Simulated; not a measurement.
# SnP2O7 (P-1): P_Sn, q = 0, part 2 of 2

Aim: the structure, spin and electronic states of P_Sn in SnP2O7 (P-1) with charge 0. The model is a cell of 80 host atoms with 1 Sn taken out and 1 P put in.

Plane-wave PAW DFT, PBEsol and r2SCAN; relaxation and single points of a defect supercell.

So far: Set-up; Relaxation, PBEsol.

### 2. Relaxation, PBEsol (continued)

Level of this step: plane-wave PAW DFT, PBEsol; relaxation of all atoms of a defect supercell.

The steps of the relaxation:

| step | energy less that of the first step (eV) | largest force component (eV/Å) |
| --- | --- | --- |
| 1 | 0.0000 | 6.3054 |
| 2 | -2.2618 | 3.7089 |
| 3 | -3.3228 | 0.7044 |
| 4 | -3.5090 | 0.2830 |
| 5 | -3.5397 | 0.6053 |
| 6 | -3.5960 | 0.2719 |
| 7 | -3.6308 | 0.0788 |
| 8 | -3.6336 | 0.0497 |
| 9 | -3.6343 | 0.0179 |

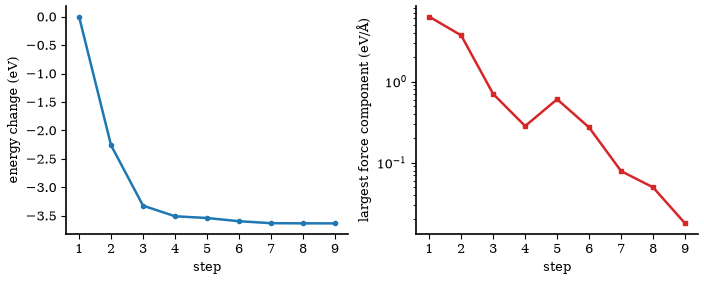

Energy and largest force along the relaxation.

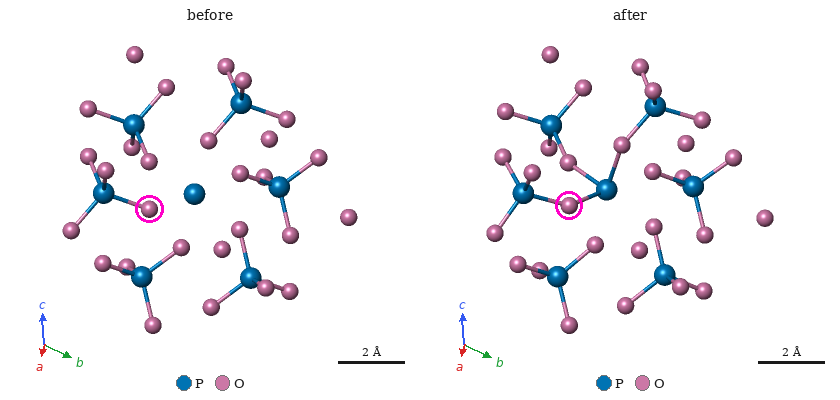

Before and after: the atoms that start within 5 Å of the centre. O47, which moves most, is ringed if it is among them. Bonds to atoms that aren't drawn are left out.

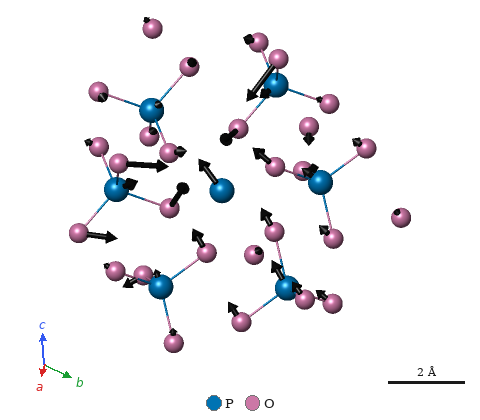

Displacements in the relaxation from the typed sites near the centre, exaggerated, the mean shift taken out; the longest in the cell stands for 0.37 Å. Bonds to atoms that aren't drawn are left out.

The atoms that moved most (Å, from the sites as typed, ahead of the random displacement, the mean shift of all atoms taken out):

| atom | dx | dy | dz | length |
| --- | --- | --- | --- | --- |
| O47 | 0.220 | -0.223 | -0.187 | 0.365 |
| O40 | -0.316 | -0.072 | 0.094 | 0.337 |
| O39 | 0.262 | -0.122 | 0.151 | 0.326 |
| O76 | -0.091 | -0.259 | -0.102 | 0.293 |
| P8 | 0.001 | 0.013 | -0.242 | 0.242 |
| O75 | 0.171 | -0.030 | 0.154 | 0.232 |
| O35 | -0.049 | -0.185 | -0.051 | 0.198 |
| O34 | -0.034 | -0.019 | -0.186 | 0.190 |

The largest force component ends at 0.0179 eV/Å, within the tolerance of 0.02 eV/Å. The energy fell by 3.63 eV, counted from the randomly displaced start.

Neighbours of P8 at the end:

| atom | distance (Å) |
| --- | --- |
| O61 | 1.710 |
| O47 | 1.728 |
| O76 | 1.734 |
| O34 | 2.022 |
| O53 | 2.060 |
| O80 | 2.134 |
| P11 | 3.113 |
| P12 | 3.125 |

### 3. Single point on the relaxed structure

Defect states can disperse in a cell of this size, so the energy is taken again at a 2×2×2 shifted mesh, on the relaxed structure. This run also reports how far each state near the gap is spread, and the spin density at the nuclei.

The sampling is now a 2×2×2 shifted mesh.

q0_M1.point/input.yaml reads:

```yaml
crystal:
  checkpoint: "../q0_M1.relax.run"
  host: checkpoint
basis:
  ecutwfc: 420
  xc_grid: 2
hamiltonian:
  xc: pbesol
kpoints:
  mp_grid: { grid: [2, 2, 2], shift: [0.5, 0.5, 0.5] }
magnetization:
  spin_polarized: true
  initial_magnetization: 1
  spin_locking: { lock_magnetization: hard }
scf:
  occupations: { method: fermi_dirac, width: 0.01 }
  max_iter: 60
output:
  forces: true
  eigenvalues: true
  charged_corrections:
    epsilon: [2.8, 2.77, 2.75]
    static_epsilon: [[6.3, 0.2, -0.02], [0.2, 6.28, -0.03], [-0.02, -0.03, 6.1]]
    defect_position: [0.526739, 0.512292, 0.771622]
  eigenstates: { localisation: true }
  populations: true
  efg: {}
  band_densities: [{ bands: [v1, v1] }, { bands: [c1, c1] }]
  write_density: true
  write_potential: true
  volumetric_format: npy
checkpoint:
  read: "../q0_M1.relax.run"
  write: "../q0_M1.point.run"
  compress: false
  write_wavefunctions: false
  write_every: 100000
```

Run with:

```sh
$ dft run input.yaml --threads 4 --pin off --max-ram 7536MiB --backend cpu --events-out ev --progress --plain --runs-dir out
```

Numbers of over 12 decimals in the logs are rounded to 6 here.

The program printed:

```text
[...]
crystal.checkpoint: the structure is that of <dir>, a `relax` run, at its step 9: its result, under pbesol at a charge of 0 e; 80 atoms read, 0 with a starting moment; crystal.structure_sha256 for this input is
Sn: output.efg is read without spin–orbit coupling, which moves field gradients at and beside such atoms by some per cent and up to a factor of two; PAW files take it under magnetization.noncollinear and magnetization.spin_orbit
[...]
Crystal: 80 atoms, lattice volume = 1093.435 Å³
Basis set: ecut = 420 eV, 21345 PW (Γ), exchange–correlation on 192×144×144 points (8 copies of the dense FFT grid, shifted against one another)
Bands: 340, of which v1, the nominal top of the filled ones, is band 260 counted from 1 (259 counted from 0)
Symmetry: 1 space group operations
[...]
k-points: 4 of 8 (time reversal used)
[...]
Stability of the state it starts from, as read at its close in the collinear treatment: not read negative (Ritz values of 1 − χ₀K, real part plus size of imaginary part, from 1.1 to 1.2, by its mixing steps under no symmetry); [...]
Starting moments: Σ|m| = 1 μB on 80 of 80 sites; this step starts from the density that it was given
[...]
iter 1 solved again at ethr=2.18e-7 eV; its pass at ethr=3.10e-3 eV (dr2=1.13e-3 eV) is discarded
[...]
SCF iter   6: F=-85659.192760 eV  HF=-85659.192760 eV  |F-HF|=2.41e-8  |Δ(HF+E_count)|=   1.13e-7  Δρ=7.29e-7 (↑7.23e-7 ↓7.29e-7)  dr2=2.52e-8  dr2_m=4.61e-10  M=1.000 μB ∫|m|=1.048 μB  ethr=1.93e-11  ⟨swp⟩=15.8  Hψ=19226  notcnv=0
SCF 1 converged in 6 iterations: F = -85659.192760 eV  dr2 = 2.52e-8
[...]
SCF converged after 6 iterations
[...]
Magnetization: 1.0000 μB (260.0000 up, 259.0000 down)
Absolute magnetization: 1.0500 μB (∫|ρ↑−ρ↓|, with the PAW one-centre terms)
[...]
Per-site moments (μB) at R_I (Å): [(-4.000146048676278e-5, 0.835139), (8.196267865375422e-6, 0.831941), (4.6011642005180474e-5, 0.831904), [... 77 left out ...]
Free energy (F): -85659.192760 eV
[...]
Internal energy: -85659.192760 eV  (E = F + TS)
E sigma→0 (E₀):  -85659.192760 eV
Fermi energy:    5.785040 (↑ 6.364475, ↓ 4.561218) eV
[...]
--- Forces (eV/Å), atoms counted from 1 ---
  atom   1  Sn    -0.00049680     0.00130273    -0.01394508
  atom   2  Sn    -0.00208499    -0.00385596    -0.00958929
  [... 5 atoms left out ...]
  atom   8  P      0.00026731    -0.02347018     0.01602912
  [... 2 atoms left out ...]
  atom  11  P     -0.00901437    -0.00357985     0.01205733
  atom  12  P     -0.01275631    -0.00771808     0.00445904
  [... 7 atoms left out ...]
  atom  20  P     -0.00851788    -0.00664202     0.00804937
  [... 13 atoms left out ...]
  atom  34  O     -0.01454716     0.00680743    -0.00538501
  [... 12 atoms left out ...]
  atom  47  O      0.00370034    -0.01911238     0.00065715
  [... 5 atoms left out ...]
  atom  53  O      0.00906290     0.00960498    -0.00803271
  [... 7 atoms left out ...]
  atom  61  O     -0.00651008     0.00428225     0.01648708
  [... 14 atoms left out ...]
  atom  76  O      0.01728750     0.01919335    -0.01683232
  [... 3 atoms left out ...]
  atom  80  O     -0.00244491     0.00385323    -0.00486561
  max |Σ_I F_I| component: 1.51e-5 eV/Å
--- PAW observables at the nuclei: V_zz in 10²¹ V/m², potentials from the cell's mean, atoms counted from 1 ---
  [... 14 lines on atoms farther from the defect left out ...]
  atom   8  P  V_zz =    -4.075436   η = 0.2780   by run symmetry: allowed
            electrostatic potential = -1486.836197 V   contact ρ = 15974.040251 e/Å³   contact ρ_s (e/Å³): all electrons +26.763658, valence +26.238267
  [... 4 lines on atoms farther from the defect left out ...]
  atom  11  P  V_zz =    +3.488865   η = 0.8252   by run symmetry: allowed
[...]
atom  12  P  V_zz =    +3.329490   η = 0.9726   by run symmetry: allowed
[...]
atom  20  P  V_zz =    +4.493128   η = 0.6459   by run symmetry: allowed
[...]
atom  34  O  V_zz =   +11.747806   η = 0.3598   by run symmetry: allowed
[...]
atom  47  O  V_zz =   +15.137042   η = 0.2349   by run symmetry: allowed
[...]
atom  53  O  V_zz =   +11.412255   η = 0.3649   by run symmetry: allowed
[...]
atom  61  O  V_zz =   +15.859291   η = 0.1049   by run symmetry: allowed
[...]
atom  76  O  V_zz =   +14.681040   η = 0.2602   by run symmetry: allowed
[...]
atom  80  O  V_zz =   +10.420303   η = 0.4067   by run symmetry: allowed
[...]
--- Band table (eV; the first three rows and the last of 8) ---
[...]
[... further k-points left out ...]
--- Löwdin populations: 80 sites ---
  site symbol       q [e]    m [muB]
     0     Sn     12.1650    -0.0000
     1     Sn     12.1612     0.0000
  [... 5 atoms left out ...]
     7      P      3.3199     0.4545
  [... 2 atoms left out ...]
    10      P      2.7905     0.0102
    11      P      2.7865     0.0070
  [... 7 atoms left out ...]
    19      P      2.8167     0.0102
  [... 13 atoms left out ...]
    33      O      6.7494     0.0879
  [... 12 atoms left out ...]
    46      O      6.6974     0.0348
  [... 5 atoms left out ...]
    52      O      6.7391     0.0881
  [... 7 atoms left out ...]
    60      O      6.7095     0.0281
  [... 14 atoms left out ...]
    75      O      6.6992     0.0443
  [... 3 atoms left out ...]
    79      O      6.7415     0.0931
  spilling = 0.014167 (of n_electrons = 519.000000)
--- Band densities, each state counted as filled ---
  window                                       electrons  max residual (eV)  cut levels
  bands: [v1, v1]                    1.000000 + 1.000000             2.3e-4           0
  bands: [c1, c1]                    1.000000 + 1.000000             4.9e-4           0
```

The job ended after 5.2 min (4 threads of AMD EPYC 7R32 (Zen 2), shared host; peak memory 4.8 GiB).

Under PBEsol at a 2×2×2 shifted mesh the largest force component on this structure is 0.03 eV/Å.

States next to the filling edge at the first k-point, on the run's own zero (eigenstates.tsv). The participation number counts the atoms that a state is spread over, of 80; bands count from 0.

| spin | band | energy (eV) | occupation | participation | largest share on | share |
| --- | --- | --- | --- | --- | --- | --- |
| down | 253 | 2.733 | 1.00 | 20.4 | O34 | 0.13 |
| down | 254 | 2.748 | 1.00 | 21.4 | O42 | 0.10 |
| down | 255 | 2.771 | 1.00 | 27.7 | O34 | 0.07 |
| down | 256 | 2.811 | 1.00 | 22.2 | O52 | 0.09 |
| down | 257 | 2.897 | 1.00 | 9.4 | O53 | 0.26 |
| down | 258 | 3.010 | 1.00 | 7.1 | O80 | 0.31 |
| down | 259 | 6.119 | 0.00 | 6.5 | P8 | 0.34 |
| down | 260 | 7.504 | 0.00 | 10.8 | Sn5 | 0.26 |
| down | 261 | 7.659 | 0.00 | 16.4 | Sn7 | 0.19 |
| down | 262 | 7.722 | 0.00 | 22.0 | Sn6 | 0.16 |
| down | 263 | 7.873 | 0.00 | 22.7 | Sn2 | 0.15 |
| up | 254 | 2.732 | 1.00 | 27.7 | O72 | 0.07 |
| up | 255 | 2.749 | 1.00 | 21.1 | O63 | 0.11 |
| up | 256 | 2.782 | 1.00 | 27.7 | O53 | 0.07 |
| up | 257 | 2.844 | 1.00 | 14.0 | O53 | 0.19 |
| up | 258 | 2.950 | 1.00 | 7.7 | O80 | 0.29 |
| up | 259 | 5.473 | 1.00 | 6.6 | P8 | 0.32 |
| up | 260 | 7.502 | 0.00 | 10.8 | Sn5 | 0.26 |
| up | 261 | 7.653 | 0.00 | 16.5 | Sn7 | 0.19 |
| up | 262 | 7.719 | 0.00 | 22.3 | Sn6 | 0.16 |
| up | 263 | 7.870 | 0.00 | 22.8 | Sn2 | 0.15 |
| up | 264 | 7.883 | 0.00 | 25.2 | Sn1 | 0.14 |

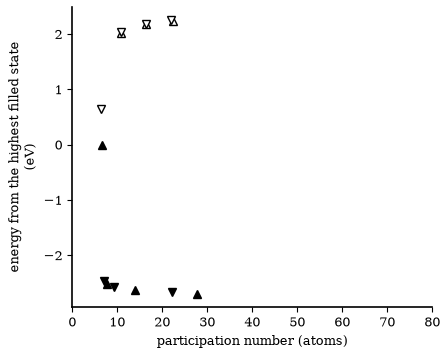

States next to the filling edge at the first k-point: energy against spread. Filled marks are occupied, open marks empty; triangles up and down are the spins.

Under PBEsol at the first k-point of a 2×2×2 shifted mesh, the highest filled state is spin up, spread over 7 of 80 atoms, and the lowest empty one, 0.65 eV above it, is spin down, spread over 6 of 80 atoms.

Valence electrons by atom (Löwdin), nearest atoms first, with the excess over far atoms of the same element, which can also hold differences between inequivalent host sites (the log counts sites from 0):

| atom | distance from the centre (Å) | electrons | excess |
| --- | --- | --- | --- |
| P8 | 0.25 | 3.320 | 0.525 |
| O47 | 1.72 | 6.697 | -0.068 |
| O76 | 1.81 | 6.699 | -0.066 |
| O80 | 1.90 | 6.741 | -0.024 |
| O61 | 1.95 | 6.709 | -0.056 |
| O53 | 1.99 | 6.739 | -0.026 |
| O34 | 2.06 | 6.749 | -0.016 |
| P20 | 3.12 | 2.817 | 0.021 |

The largest moments in the atoms' spheres: P8 0.20, O80 0.08, O53 0.08, O34 0.08, O76 0.04, O47 0.04 μB.

Isotropic hyperfine couplings from the contact spin densities (Fermi contact term with core polarisation, no dipolar part), the largest:

| atom | isotope | distance from the centre (Å) | contact spin density (e/Å³) | A (MHz) |
| --- | --- | --- | --- | --- |
| P8 | 31P | 0.25 | 26.8 | 7182.8 |
| O53 | 17O | 1.99 | 1.56 | -139.8 |
| O80 | 17O | 1.90 | 1.30 | -117.1 |
| O34 | 17O | 2.06 | 1.30 | -117.1 |
| P13 | 31P | 3.28 | 0.430 | 115.4 |
| P11 | 31P | 3.17 | 0.424 | 113.9 |
| O47 | 17O | 1.72 | 1.11 | -100.0 |
| P21 | 31P | 3.43 | 0.302 | 81.1 |
| P14 | 31P | 3.34 | 0.282 | 75.6 |
| O61 | 17O | 1.95 | 0.823 | -73.9 |

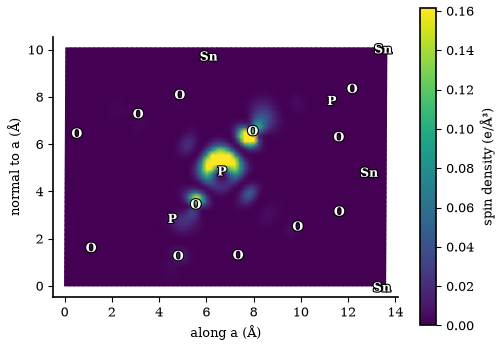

Spin density in the ab plane at fractional z = 0.772, through the centre, with atoms of Sn and P and O within 0.45 Å of it.

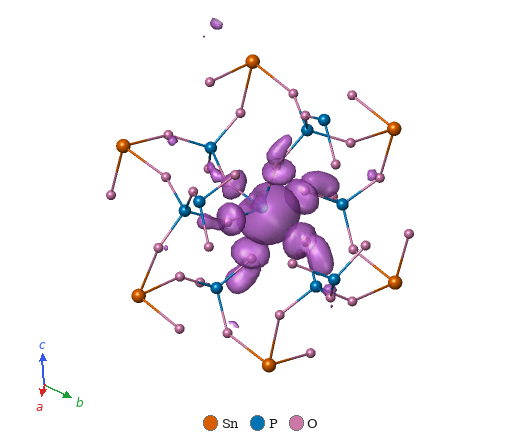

Surface of spin density = 0.022 e/Å³, which holds about 70 % of the integral of its size. Atoms within 5.5 Å of the centre are drawn. Bonds to atoms that aren't drawn are left out.

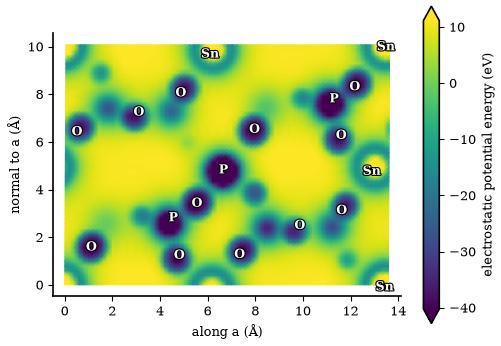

Electrostatic potential energy in the ab plane at fractional z = 0.772, through the centre, with atoms of Sn and P and O within 0.45 Å of it. With pseudopotentials it is smooth inside the atoms' cores, unlike the true potential.

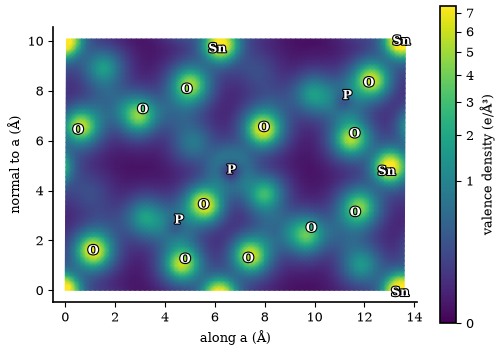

Valence density in the ab plane at fractional z = 0.772, through the centre, with atoms of Sn and P and O within 0.45 Å of it. It is the smooth field of the valence electrons, not physical close to the nuclei. The colour scale is stretched toward low values.

### 4. Single point on the relaxed structure, r2SCAN

r2SCAN on the same structure is run to see how far the result rests on the functional, though not on the errors that semilocal functionals share; the sampling changes too, to one point at (¼, ¼, ¼), so differences hold both changes.

The sampling is now one point at (¼, ¼, ¼).

q0_M1.r2scan/input.yaml reads:

```yaml
crystal:
  checkpoint: "../q0_M1.relax.run"
  host: checkpoint
basis:
  ecutwfc: 500
  xc_grid: 2
hamiltonian:
  xc: r2scan
kpoints:
  mp_grid: { grid: [1, 1, 1], shift: [0.25, 0.25, 0.25] }
magnetization:
  spin_polarized: true
  initial_magnetization: 1
  spin_locking: { lock_magnetization: hard }
scf:
  occupations: { method: fermi_dirac, width: 0.01 }
  max_iter: 60
output:
  forces: true
  eigenvalues: true
  charged_corrections:
    epsilon: [2.8, 2.77, 2.75]
    static_epsilon: [[6.3, 0.2, -0.02], [0.2, 6.28, -0.03], [-0.02, -0.03, 6.1]]
    defect_position: [0.526739, 0.512292, 0.771622]
checkpoint:
  write: "../q0_M1.r2scan.run"
  compress: false
  write_wavefunctions: false
  write_every: 100000
```

The program printed:

```text
[...]
Warning: This run holds its total moment fixed (magnetization.spin_locking.lock_magnetization: hard) and mixes its density by anderson or broyden (scf.mixing.algorithm, typed or taken by auto). [...]
[...]
Crystal: 80 atoms, lattice volume = 1093.435 Å³
Basis set: ecut = 500 eV, 27777 PW (Γ), exchange–correlation on 200×150×150 points (8 copies of the dense FFT grid, shifted against one another)
Bands: 340, of which v1, the nominal top of the filled ones, is band 260 counted from 1 (259 counted from 0)
Symmetry: 1 space group operations
[...]
k-points: 1
[...]
Starting moments: Σ|m| = 1 μB on 1 of 80 sites
[...]
--- Forces (eV/Å), atoms counted from 1 ---
  atom   1  Sn     0.00054798    -0.02058094    -0.02438285
  atom   2  Sn    -0.02601504    -0.02452637    -0.02088565
  [... 5 atoms left out ...]
  atom   8  P     -0.12356467     0.37443309    -0.40594793
  [... 2 atoms left out ...]
  atom  11  P     -0.01855761     0.10743545    -0.03103968
  atom  12  P      0.08513124     0.07607727     0.00119172
  [... 7 atoms left out ...]
  atom  20  P     -0.01303828     0.08654058    -0.01595648
  [... 13 atoms left out ...]
  atom  34  O      0.34808309    -0.32047329     0.17073447
  [... 12 atoms left out ...]
  atom  47  O     -0.05768562     0.02605975    -0.19684055
  [... 5 atoms left out ...]
  atom  53  O     -0.49443644    -0.19404687     0.02546401
  [... 7 atoms left out ...]
  atom  61  O      0.11593318     0.01896592    -0.04763941
  [... 14 atoms left out ...]
  atom  76  O      0.15490879    -0.09985737    -0.05271313
  [... 3 atoms left out ...]
  atom  80  O     -0.11809864    -0.17543939     0.56202249
  max |Σ_I F_I| component: 2.97e-3 eV/Å
--- Band table (eV) ---
[...]
[key lines of the parts left out:]
SCF converged after 15 iterations
Magnetization: 1.0000 μB (260.0000 up, 259.0000 down)
Free energy (F): -87046.303366 eV
Fermi energy:    5.914546 (↑ 6.583483, ↓ 4.642776) eV
```

It took 2.4 min on 4 threads; peak memory 5 GiB.

Under r2SCAN at one point at (¼, ¼, ¼) the largest force component on this structure is 0.56 eV/Å, so it isn't at rest in these settings. Filled and empty levels lie 1.37 eV apart, against 0.65 eV under PBEsol at the same k-points.

The largest moments in the atoms' spheres: P8 0.22, O80 0.08, O53 0.08, O34 0.08, O76 0.04, O47 0.04 μB.

### 5. Outcome

| Item | Value |
| --- | --- |
| charge | 0 |
| total moment | 1.00 μB, locked in the input |
| energy gained in the first finished relaxation of this state as set up | 3.63 eV, from the randomly displaced start |
| largest displacement from the ideal sites (PBEsol) | 0.37 Å |
| neighbours of P8 (PBEsol) | O 1.71, O 1.73, O 1.73, O 2.02, O 2.06, O 2.13 Å |
| move of P8 off its site | 0.24 Å |
| highest filled state at the first k-point | spin up, spread over 7 of 80 atoms |
| lowest empty state at the first k-point | 0.65 eV above it, spin down, spread over 6 of 80 atoms |
| largest moment in an atom's sphere | 0.20 μB on P8 |
| largest contact hyperfine coupling | 7183 MHz (31P, P8) |
| largest moment in an atom's sphere | 0.22 μB on P8 |

What this shows: At charge 0 the cell relaxes by 3.63 eV from its start (a figure that depends in part on that start) in its first finished relaxation; after the last one (PBEsol) atoms stand up to 0.37 Å from the ideal sites; at the first k-point the highest filled state is spread over 7 of 80 atoms and the lowest empty one lies 0.65 eV above it. The energy fell by 3.634 eV from the randomly displaced start; against the sites as typed, O47 ends farthest off, by 0.37 Å, once the mean shift is taken out. Keep in mind: PBEsol makes the gap too small and tends to spread out bound carriers; spin–orbit coupling, which can matter with heavy atoms, is left out.

[Logs are printed without paths, hosts, clocks, repeated set-up lines and the standing remarks that a program may print on its own settings, such as how far it seeks lower states.]

[Hosts, paths, dates, database ids (printed as entryN), source tags and the programs' standing remarks are cut or masked in the printed files.]

[A defect's name tells the site on which it was built; relaxed atoms can leave that site.]

[For some hosts the program warned that the k-mesh of the response run may be too coarse for force constants and the static dielectric constant; such warnings are not shown here.]
